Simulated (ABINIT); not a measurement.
# Bands of LiH along high-symmetry lines

LiH in the cubic space group Fm3̄m, a = 4.074 Å. These bands were calculated in ABINIT with the PBE functional (a plane-wave cutoff of 898 eV). Dots are the computed points. Zero is the top of the valence band.

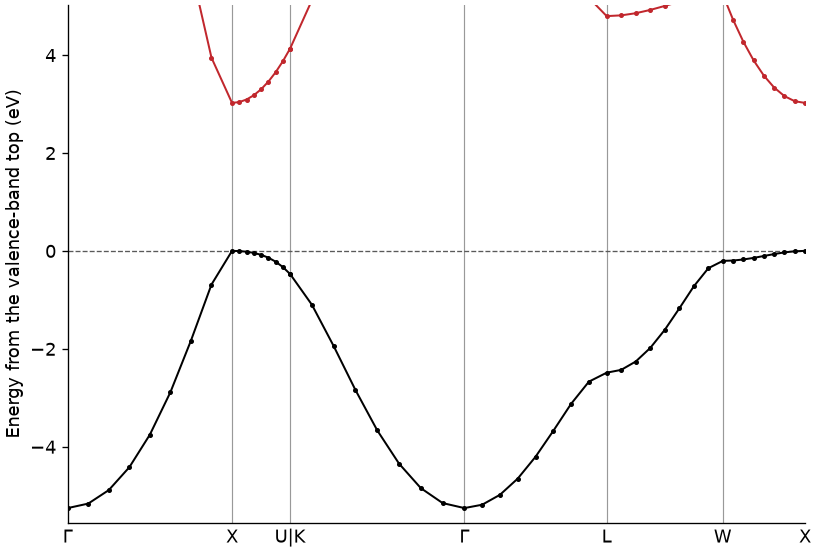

**Where on the path is the highest filled state?** At X.

**Where does the lowest empty state lie?** At X.

**Is the gap on this path direct, and how large is it?** Direct, 3.02 eV.

Gaps from PBE tend to fall short of measured ones, often by a third or more.

Wall times in the study that this comes from, which may hold more runs than are used here (ABINIT, PBE, LiH, 2 atoms, cutoff 33 Ha), all on 4 MPI ranks of Intel Xeon 6975P-C (Granite Rapids), shared host:

| run | k-mesh | wall time |
| --- | --- | --- |
| SCF | 8×8×8 | 2.8 s |
| bands | – | 2.5 s |

Each time is that of one step. Some steps read the files of earlier runs, which need not all be listed here.
